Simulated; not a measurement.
# Sn on the Li site in LiF: how the atoms around it move

Sn on the Li site in LiF, a crystal with space group Fm3̄m: charge state −1, in a supercell of 54 atoms. The atoms were relaxed with PBEsol.

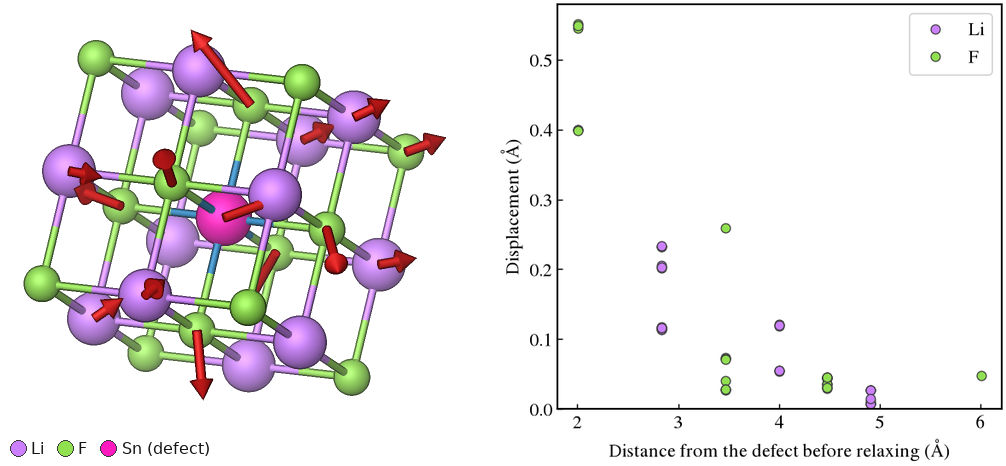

Left: the surroundings of the defect before relaxing, with arrows 3 times as long as the displacements. Right: how far each other atom moves.

The nearest neighbours of the Sn atom are six F. Their distance from it grows from 2.00 to 2.43 Å on average. They don't all do so alike: afterwards they lie between 2.22 and 2.64 Å away. Three Li from farther out come as near as that, 2.69 Å away. Sn itself leaves the site's centre by 0.44 Å. The largest displacement of another atom is 0.55 Å; beyond 4.2 Å, half the shortest distance between a defect and its periodic image, no atom moves by more than 0.05 Å.

Measured cost: 48 s on 4 threads of Arm Neoverse V1, shared host (relaxation of atoms, PBEsol, Li26SnF27, 54 atoms, charge -1, k-mesh 1×1×1, cutoff 420 eV).
